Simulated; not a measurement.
# Mn3Al: how settings move the results, part 4 of 4

Aim, for Mn3Al: relax the cell with several choices of dispersion correction.

DFT PBEsol, scalar-relativistic, plane waves, PAW for the base; runs at other levels say so in their headings and inputs. Steps at another level of theory say so in their titles or inputs.

### Step 6. Relaxing with dispersion correction r2SCAN, rVV10

input.yaml

```yaml
crystal:
  lattice:
    - [0.0, 2.858028, 2.858028]
    - [2.858028, 0.0, 2.858028]
    - [2.858028, 2.858028, 0.0]
  atoms:
    - { symbol: Mn, position: [0.75, 0.75, 0.75], spin: -1.26 }
    - { symbol: Mn, position: [0.25, 0.25, 0.25], spin: -1.26 }
    - { symbol: Mn, position: [0.0, 0.0, 0.0], spin: 2.54 }
    - { symbol: Al, position: [0.5, 0.5, 0.5] }
basis:
  ecutwfc: 500
kpoints:
  mp_grid: { grid: [12, 12, 12] }
hamiltonian:
  xc: r2scan
  dispersion: rvv10
scf:
  occupations: { method: gaussian, width: 0.1 }
output:
  forces: true
  stress: true
  eigenvalues: true
  populations: true
magnetization:
  spin_polarized: true
relax:
  adjacent_minimum: "off"
  f_tol: 0.01
  max_steps: 60
  cell: { stress_tol: 0.05 }
```

Run with:

```
dft run input.yaml --threads 1 --pin off --max-ram 2560MiB --backend cpu --events-out ev --progress --plain --runs-dir out
```

Log:

```text
Warning: RAYON_NUM_THREADS=1 ignored (pool sized by the plan → 1); use --threads N
Engine: dft, x86_64-unknown-linux-gnu
Pseudopotentials: kind: paw
Pseudopotential: Mn, paw, valence charge 15, recommended cutoff 500 eV (meta_gga), Mn.paw
Pseudopotential: Al, paw, valence charge 3, recommended cutoff 500 eV (meta_gga), Al.paw
Functional definition: r2SCAN+rVV10
  parameter k0 = 0.174
  parameter k1 = 0.065
  parameter a1 = 4.9479
  exchange = r2scan_x(k0 = k0, k1 = k1, a1 = a1)
  correlation = r2scan_c + rvv10(11.95, 0.0093)
Crystal: 4 atoms, lattice volume = 46.691 Å³
Basis set: ecut = 500 eV, 1243 PW (Γ), exchange–correlation on 144×144×144 points (64 copies of the dense FFT grid, shifted against one another)
Bands: 32, of which v1, the nominal top of the filled ones, is band 24 counted from 1 (23 counted from 0)
Symmetry: 48 space group operations
Space group: Fm-3m (ITA 225), of the structure as read, at distance tolerance 3.6e-5 Å
Magnetic group: BNS 225.116 (UNI 1618), of the structure as read, at distance tolerance 3.6e-5 Å
k-points: 72 of 1728
Non-local potential: Mn, projectors of the file, l = 0: 3, l = 1: 2, l = 2: 3, l = 3: 1
Non-local potential: Al, projectors of the file, l = 0: 2, l = 1: 2, l = 2: 1
PAW form: soft (Blöchl's): semilocal exchange-correlation on the pseudo side does not see the compensation charge
rVV10 density: all electrons in the spheres
PAW frozen core: Mn, regenerated for the run's functional (the file was generated under x = pbe(κ = 0.804, μ = 0.2195149727645171), c = pbe(β = 0.06672455060314922))
PAW frozen core: Al, regenerated for the run's functional (the file was generated under x = pbe(κ = 0.804, μ = 0.2195149727645171), c = pbe(β = 0.06672455060314922))
PAW one-centre angular grid: Mn, 590 points (default); XC on 160 Gauss nodes
PAW one-centre angular grid: Al, 302 points (default); XC on 160 Gauss nodes
Initial density: superposition of atomic densities (chi_scale 0.1, normalization cell)
Starting moments: Σ|m| = 5.06 μB on 3 of 4 sites
Initial wavefunctions: pseudopotential atomic-orbital guess
Functional: x = r2scan, c = r2scan + rvv10(b = 11.95, C = 0.0093); τ floored in thin density (d = 2e-4 eV/Å³)
SCF iter   1: F=—  HF=-12249.421587 eV  |F-HF|=—  |Δ(HF+E_count)|=         —  Δρ=6.59e-2 (↑5.90e-2 ↓6.59e-2)  dr2=4.94e0  dr2_τ=2.42e-2  dr2_m=1.17e-1  M=0.000 μB ∫|m|=4.981 μB  β_m=0.30  ethr=3.10e-3  ⟨swp⟩=5.2  Hψ=15986  notcnv=0
Mixer restart at iter 1: flushing history
preconditioner: auto → Kerker (q_TF=auto, 2.741 Å⁻¹)  [metal: Δε(μ)=0.018 eV  Ē_g=5.891 eV  σ=0.100 eV  W_gap=0.10  n_scr=14 (ndim 8)  ℏωp=26.6 eV  f_vac=0.000  D(μ)=3.52/eV (n_scr^D=50)]
spin=Collinear: Kerker preconditioning applied to the charge; magnetization (m = ρ↑ − ρ↓) channel mixes plain (no charge-response kernel on spin).
SCF iter   2: F=—  HF=-12247.452004 eV  |F-HF|=—  |Δ(HF+E_count)|=    1.97e0  Δρ=3.51e-2 (↑2.57e-2 ↓3.51e-2)  dr2=6.83e-1  dr2_τ=1.96e-2  dr2_m=1.99e-1  M=0.000 μB ∫|m|=5.313 μB  β_m=0.30  ethr=3.10e-3  ⟨swp⟩=3.6  Hψ=10046  notcnv=0  defer=242  κ⁻¹=1.0e0(r=1)
SCF iter   3: F=—  HF=-12248.209963 eV  |F-HF|=—  |Δ(HF+E_count)|=   7.58e-1  Δρ=2.74e-2 (↑2.34e-2 ↓2.74e-2)  dr2=1.87e-1  dr2_τ=4.56e-3  dr2_m=2.26e-1  M=0.000 μB ∫|m|=5.597 μB  β_m=0.30  ethr=1.42e-3  ⟨swp⟩=2.0  Hψ=6761  notcnv=0  defer=242  κ⁻¹=2.3e-2(r=2)
SCF iter   4: F=—  HF=-12249.235280 eV  |F-HF|=—  |Δ(HF+E_count)|=         —  Δρ=5.88e-2 (↑5.88e-2 ↓5.11e-2)  dr2=1.08e-1  dr2_τ=1.83e-2  dr2_m=1.27e0  M=0.000 μB ∫|m|=6.853 μB  β_m=1.00  ethr=3.90e-4  ⟨swp⟩=2.9  Hψ=8452  notcnv=0  defer=240
Mixer restart at iter 4: flushing history
SCF iter   5: F=—  HF=-12249.772799 eV  |F-HF|=—  |Δ(HF+E_count)|=   5.38e-1  Δρ=2.59e-2 (↑1.77e-2 ↓2.59e-2)  dr2=6.91e-1  dr2_τ=1.89e-3  dr2_m=2.65e-2  M=-0.000 μB ∫|m|=7.088 μB  β_m=0.30  ethr=1.04e-4  ⟨swp⟩=2.5  Hψ=9609  notcnv=0  defer=239
SCF iter   6: F=—  HF=-12249.783108 eV  |F-HF|=—  |Δ(HF+E_count)|=   1.03e-2  Δρ=1.11e-2 (↑9.13e-3 ↓1.11e-2)  dr2=1.75e-1  dr2_τ=2.04e-3  dr2_m=7.29e-3  M=-0.000 μB ∫|m|=7.069 μB  β_m=0.30  ethr=1.04e-4  ⟨swp⟩=2.5  Hψ=9591  notcnv=0  defer=226  κ⁻¹=1.0e0(r=1)
SCF iter   7: F=—  HF=-12249.814956 eV  |F-HF|=—  |Δ(HF+E_count)|=   3.18e-2  Δρ=3.88e-3 (↑3.88e-3 ↓3.58e-3)  dr2=2.87e-2  dr2_τ=1.25e-4  dr2_m=1.06e-3  M=0.000 μB ∫|m|=7.076 μB  β_m=0.30  ethr=1.04e-4  ⟨swp⟩=2.1  Hψ=7534  notcnv=0  defer=228  κ⁻¹=2.0e-2(r=2)
SCF iter   8: F=—  HF=-12249.813719 eV  |F-HF|=—  |Δ(HF+E_count)|=   1.24e-3  Δρ=2.15e-3 (↑2.11e-3 ↓2.15e-3)  dr2=7.17e-3  dr2_τ=6.19e-5  dr2_m=2.30e-4  M=-0.000 μB ∫|m|=7.105 μB  β_m=0.30  ethr=5.98e-5  ⟨swp⟩=1.9  Hψ=6170  notcnv=0  defer=228  κ⁻¹=4.8e-3(r=3)
SCF iter   9: F=—  HF=-12249.809056 eV  |F-HF|=—  |Δ(HF+E_count)|=   4.66e-3  Δρ=1.25e-3 (↑1.25e-3 ↓1.14e-3)  dr2=1.42e-3  dr2_τ=1.94e-5  dr2_m=6.80e-5  M=-0.000 μB ∫|m|=7.143 μB  β_m=0.30  ethr=1.49e-5  ⟨swp⟩=2.0  Hψ=7768  notcnv=0  defer=229  κ⁻¹=6.5e-4(r=4)
SCF iter  10: F=—  HF=-12249.811869 eV  |F-HF|=—  |Δ(HF+E_count)|=   2.81e-3  Δρ=8.52e-4 (↑8.52e-4 ↓5.80e-4)  dr2=5.29e-4  dr2_τ=5.49e-6  dr2_m=7.60e-5  M=-0.000 μB ∫|m|=7.153 μB  β_m=0.30  ethr=2.96e-6  ⟨swp⟩=2.0  Hψ=6695  notcnv=0  defer=229  κ⁻¹=3.4e-5(r=5)
SCF iter  11: F=—  HF=-12249.811851 eV  |F-HF|=—  |Δ(HF+E_count)|=   1.87e-5  Δρ=4.33e-4 (↑2.83e-4 ↓4.33e-4)  dr2=8.52e-5  dr2_τ=1.32e-6  dr2_m=1.67e-5  M=-0.000 μB ∫|m|=7.152 μB  β_m=0.30  ethr=1.10e-6  ⟨swp⟩=2.0  Hψ=6352  notcnv=0  defer=229  κ⁻¹=5.8e-6(r=6)
SCF iter  12: F=—  HF=-12249.812207 eV  |F-HF|=—  |Δ(HF+E_count)|=   3.57e-4  Δρ=2.40e-4 (↑1.53e-4 ↓2.40e-4)  dr2=3.57e-5  dr2_τ=2.01e-7  dr2_m=2.48e-6  M=-0.000 μB ∫|m|=7.154 μB  β_m=0.30  ethr=1.77e-7  ⟨swp⟩=2.0  Hψ=6383  notcnv=0  defer=229  κ⁻¹=3.1e-6(r=7)
SCF iter  13: F=—  HF=-12249.812301 eV  |F-HF|=—  |Δ(HF+E_count)|=   9.34e-5  Δρ=4.97e-5 (↑2.78e-5 ↓4.97e-5)  dr2=1.77e-6  dr2_τ=1.32e-8  dr2_m=1.06e-7  M=-0.000 μB ∫|m|=7.156 μB  β_m=0.30  ethr=7.43e-8  ⟨swp⟩=2.0  Hψ=6352  notcnv=0  defer=229  κ⁻¹=3.8e-7(r=8)
SCF iter  14: F=—  HF=-12249.812301 eV  |F-HF|=—  |Δ(HF+E_count)|=   2.61e-7  Δρ=3.25e-5 (↑1.90e-5 ↓3.25e-5)  dr2=8.34e-7  dr2_τ=6.31e-9  dr2_m=4.37e-8  M=-0.000 μB ∫|m|=7.156 μB  β_m=0.30  ethr=3.68e-9  ⟨swp⟩=2.1  Hψ=6634  notcnv=0  defer=229  κ⁻¹=2.7e-7(r=8)
SCF iter  15: F=—  HF=-12249.812299 eV  |F-HF|=—  |Δ(HF+E_count)|=   2.33e-6  Δρ=1.03e-5 (↑9.65e-6 ↓1.03e-5)  dr2=8.76e-8  dr2_τ=1.82e-9  dr2_m=7.85e-9  M=-0.000 μB ∫|m|=7.157 μB  β_m=0.30  ethr=1.74e-9  ⟨swp⟩=2.0  Hψ=8090  notcnv=0  defer=229  κ⁻¹=6.9e-8(r=8)
SCF iter  16: F=—  HF=-12249.812300 eV  |F-HF|=—  |Δ(HF+E_count)|=   1.27e-6  Δρ=4.78e-6 (↑4.78e-6 ↓4.42e-6)  dr2=1.97e-8  dr2_τ=7.99e-10  dr2_m=3.69e-10  M=-0.000 μB ∫|m|=7.157 μB  β_m=0.30  ethr=1.83e-10  ⟨swp⟩=2.1  Hψ=7676  notcnv=0  defer=229  κ⁻¹=1.8e-7(r=8)
SCF iter  17: F=—  HF=-12249.812300 eV  |F-HF|=—  |Δ(HF+E_count)|=   1.50e-7  Δρ=2.72e-6 (↑2.72e-6 ↓2.48e-6)  dr2=7.35e-9  dr2_τ=7.36e-11  dr2_m=3.90e-10  M=-0.000 μB ∫|m|=7.157 μB  β_m=0.30  ethr=4.11e-11  ⟨swp⟩=2.0  Hψ=6321  notcnv=0  defer=229  κ⁻¹=3.4e-7(r=8)
SCF iter  18: F=-12249.812300 eV  HF=-12249.812300 eV  |F-HF|=2.19e-8  |Δ(HF+E_count)|=   4.20e-8  Δρ=3.72e-6 (↑3.68e-6 ↓3.72e-6)  dr2=2.60e-8  dr2_τ=8.91e-11  dr2_m=5.49e-11  M=-0.000 μB ∫|m|=7.157 μB  ethr=1.53e-11  ⟨swp⟩=7.2  Hψ=15311  notcnv=0
SCF 1 converged in 18 iterations: F = -12249.812300 eV  dr2 = 2.60e-8
relax step   1: F+E_penalty+E_count = -12249.81229995 eV  Δ(F+E_penalty+E_count) = +0.000e0 eV  max|allowed force component| = 5.782e-19 eV/Å  Δτ_max = 0.0000 Å  P = +10.386 GPa  Ω = 46.691 Å³  (18 SCF iters, dr2 threshold 1.00e-7 eV, accepted)
[... 24 lines left out ...]
relax step   2: F+E_penalty+E_count = -12249.88622812 eV  Δ(F+E_penalty+E_count) = -7.393e-2 eV  max|allowed force component| = 3.903e-18 eV/Å  Δτ_max = 0.0000 Å  P = +4.187 GPa  Ω = 48.351 Å³  energy of the carried Pulay correction = -6.378e-4 eV  (13 SCF iters, dr2 threshold 4.00e-7 eV, accepted)
[... 22 lines left out ...]
relax step   3: F+E_penalty+E_count = -12249.90243098 eV  Δ(F+E_penalty+E_count) = -1.620e-2 eV  max|allowed force component| = 6.794e-18 eV/Å  Δτ_max = 0.0000 Å  P = +0.379 GPa  Ω = 49.540 Å³  energy of the carried Pulay correction = -1.081e-3 eV  (14 SCF iters, dr2 threshold 4.00e-7 eV, accepted)
[... 14 lines left out ...]
relax step   4: F+E_penalty+E_count = -12249.90253605 eV  Δ(F+E_penalty+E_count) = -1.051e-4 eV  max|allowed force component| = 7.517e-18 eV/Å  Δτ_max = 0.0000 Å  P = +0.004 GPa  Ω = 49.666 Å³  energy of the carried Pulay correction = -1.128e-3 eV  (9 SCF iters, dr2 threshold 3.59e-7 eV, accepted)
[... 20 lines left out ...]
relax step   5: F+E_penalty+E_count = -12249.90390827 eV  Δ(F+E_penalty+E_count) = -1.372e-3 eV  max|allowed force component| = 8.818e-18 eV/Å  Δτ_max = 0.0000 Å  P = +0.031 GPa  Ω = 49.666 Å³  stress off target by 3.12e-2 GPa  SCF on the basis re-selected at this cell (its energy is not comparable with the rows above)  (15 SCF iters)
basis re-selected at this cell: Δ(F+E_penalty+E_count) = -1.372e-3 eV, ΔP = +0.027 GPa vs the last step (what re-selecting the basis moved, of the pressure what is left beyond the Pulay correction that the steps carried, after the strain that the cell walked since its last selection, with what the two solves' SCF thresholds leave and, on support functions, any second-order correction that the steps lacked; it is no measure of the basis error at this ecutwfc). This SCF's stress stands 3.12e-2 GPa from its target on what of the cell is left free (relax.cell.stress_tol is 5.00e-2 GPa) and its largest allowed force component is 8.82e-18 eV/Å (relax.f_tol is 1.00e-2 eV/Å): within both
SCF converged after 15 iterations
Stability not checked: this state was not tested for a lower state beside it, because the mixer in use, unlike msr1, does not test its closes by its own steps (another_mixer; see scf.mixing.algorithm and scf.lower_state_search)
Magnetization: -0.0018 μB (23.9991 up, 24.0009 down)
Absolute magnetization: 7.6527 μB (∫|ρ↑−ρ↓|, with the PAW one-centre terms)
Spin contamination: 3.5394 ħ² per cell (⟨S²⟩ above its minimum at these occupations)
Per-site moments (μB) at R_I (Å): [(-1.8099651407737598, 1.0422349775951116), (-1.8099651407737603, 1.0422349775951116), (3.5343716638290887, 1.0422349775951116), (0.049880975195643856, 1.0422349775951116)]
Free energy (F): -12249.903908 eV
Harris-Foulkes:  -12249.903908 eV  (|F-HF|=1.64e-11)
Internal energy: -12249.895519 eV  (E = F + TS)
E sigma→0 (E₀):  -12249.899714 eV
Entropy (-TS):   -0.008389 eV (-2.097 meV/atom)
Fermi energy:    15.930626 eV
--- Per-component energies (eV) ---
  E_band       = -703.909970
  E_kinetic    = 941.895801
  E_local      = -6037.379075  (includes V_loc(G=0)·N_el)
  E_nonlocal   = 738.981475
  E_hartree    = 2541.613681
  E_xc         = -366.185150
  E_vxc        = -519.756428  (∫ρ·V_xc dr)
  E_paw        = -4403.570970  (= ΣΔE_a)
  E_vpaw       = -945.744057  (= ΣTr[D̂ρ^β])
  E_aug_tail   = -0.000013  (compensation charges beyond the density's cutoff)
  E_vtau       = 34.864615  (kinetic-family band-sum trace: ∫τ·v_τ [+ j·A + Jᵃ·Aᵃ] dr)
  E_ewald      = -5664.342030
  E_core_change = -0.909237  (= ΣΔE_core)
  E_smearing   = -0.008389  (= −TS)
  E_closure    = -0.000000  (closes the sum)
  Σ components = -12249.903908   (vs F -12249.903908, Δ=0.00e0)
--- Forces (eV/Å), atoms counted from 1 ---
  atom   1  Mn    -0.00000000     0.00000000     0.00000000
  atom   2  Mn     0.00000000    -0.00000000    -0.00000000
  atom   3  Mn    -0.00000000    -0.00000000    -0.00000000
  atom   4  Al    -0.00000000     0.00000000    -0.00000000
  max |Σ_I F_I| component: 1.73e-18 eV/Å
--- Stress (GPa, compression-positive) ---
        0.031207       0.000000      -0.000000
        0.000000       0.031207       0.000000
       -0.000000       0.000000       0.031207
  P = ⅓ Tr σ = 0.0312 GPa (0.312 kbar)
--- Band table (eV; the first three rows and the last of 144) ---
  k-point 0 ↑: bands = ["-68.8760", "-65.1465", "-65.1252", "-36.3552", "-36.3552", "-36.3552", "-32.6725", "-32.6725", "-32.6725", "-32.5927", "-32.5927", "-32.5927", "5.6494", "11.4731", "11.4731", "12.3640", "12.3640", "12.3640", "13.2602", "13.2602", "13.2602", "15.2099", "15.2099", "17.1290", "17.1290", "17.4938", "17.4938", "17.4938", "21.5611", "21.5611", "21.5611", "22.3366"]
[... 3 lines left out ...]
--- Relaxed structure (4 steps of the walk, 4 accepted, 1 SCFs on fresh bases) ---
  F+E_penalty+E_count = -12249.90390827 eV   max|allowed force component| = 8.818e-18 eV/Å   (the final SCF, on the basis selected at the relaxed cell)
  cell:  # Å, volume = 49.6665 Å³
    - [7.260905175148544e-34, 2.917501308477, 2.917501308477]
    - [2.917501308477, 2.0699948600915056e-34, 2.917501308477]
    - [2.917501308477, 2.917501308477, 1.6241498354854693e-34]
  atoms:
    - { symbol: Mn, position: [0.75, 0.75, 0.75] }
    - { symbol: Mn, position: [0.25, 0.25, 0.25] }
    - { symbol: Mn, position: [-8.337811892031662e-34, 9.569230928640794e-34, 4.633957884791364e-34] }
    - { symbol: Al, position: [0.5, 0.5, 0.5] }
--- Löwdin populations: 4 sites ---
  site symbol       q [e]    m [muB]
     0     Mn     14.5975    -1.9655
     1     Mn     14.5975    -1.9655
     2     Mn     14.3091     3.7841
     3     Al      3.9502     0.1448
  spilling = 0.011370 (of n_electrons = 48.000000)
```

Run time: 7.7 min. Hardware: 1 thread of Intel Xeon at 2.50GHz (Skylake/Cascade Lake), shared host; peak memory 0.81 GiB.

The steps of the relaxation:

| step | energy from step 1 (eV/cell) | largest force component (eV/Å) | pressure (GPa) | volume (Å³) |
| --- | --- | --- | --- | --- |
| 1 | 0.0000 | 0.0000 | 10.39 | 46.69 |
| 2 | -0.0739 | 0.0000 | 4.19 | 48.35 |
| 3 | -0.0901 | 0.0000 | 0.38 | 49.54 |
| 4 | -0.0902 | 0.0000 | 0.00 | 49.67 |
| 5 | -0.0916 | 0.0000 | 0.03 | 49.67 |

Step 1 is the start. Step 5 repeats the geometry before it on a plane-wave basis chosen anew for that cell, so its energy need not be comparable with the rows above.

Lengths and angles in the start's conventional setting:

|  | before | after | change |
| --- | --- | --- | --- |
| a (Å) | 5.716 | 5.835 | +2.1 % |
| b (Å) | 5.716 | 5.835 | +2.1 % |
| c (Å) | 5.716 | 5.835 | +2.1 % |
| volume (Å³/atom) | 11.67 | 12.42 | +6.4 % |
| shortest distance (Å) | 2.475 | 2.527 | +2.1 % |
| space group (0.01 Å) | Fm-3m | Fm-3m | same |

The run keeps the 48 symmetry operations of the start, so it could not have lowered the symmetry.

This run gives -3062.4749 eV/atom at zero smearing, volume 12.42 Å³/atom and no gap on the mesh. Site moments in spheres: Mn -1.81 (×2), Mn +3.53 μB; cell moment 0.00 μB.

### Step 7. Summary: the dispersion correction of a full relaxation

Each run relaxed cell and atoms to zero pressure from the same start. Lengths are those of the conventional cell, space group Fm-3m.

```csv
dispersion correction,a (Å),volume (Å³/atom),volume against the start,gap on the mesh (eV),CPU time
"PBEsol, none",5.684,11.47,-1.7 %,metal,2.6 min
"PBEsol, D3(BJ)",5.626,11.13,-4.6 %,metal,2.7 min
"PBEsol, D3(BJ)+ATM",5.637,11.20,-4.1 %,metal,2.7 min
"PBEsol, D4",5.650,11.27,-3.4 %,metal,2.8 min
"r2SCAN, none",5.855,12.54,+7.4 %,metal,6.3 min
"r2SCAN, rVV10",5.835,12.42,+6.4 %,metal,7.7 min
```

Times: CPU seconds on a shared machine, a rough guide.

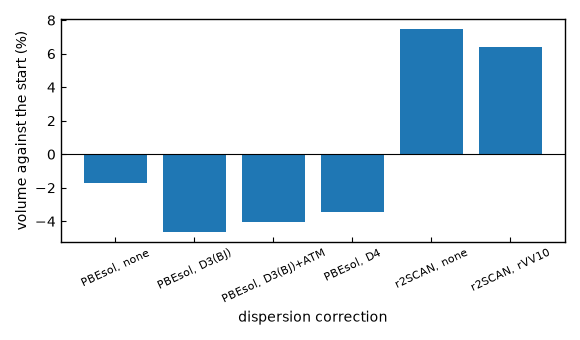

Relaxed volume, against the start.

### Step 8. Results

This closing draws on all 4 parts.

| quantity | value |
| --- | --- |
| relaxed volume by dispersion correction (Å³/atom) | PBEsol, none: 11.47; PBEsol, D3(BJ): 11.13; PBEsol, D3(BJ)+ATM: 11.20; PBEsol, D4: 11.27; r2SCAN, none: 12.54; r2SCAN, rVV10: 12.42 |

What this shows: The relaxed volumes span 12.7 %, from PBEsol, D3(BJ) (smallest) to r2SCAN, none (largest). The pair corrections change the volume by up to -3.0 %; an added attraction shrinks any cell somewhat, needed or not. The magnetic state reached may not be the lowest one.
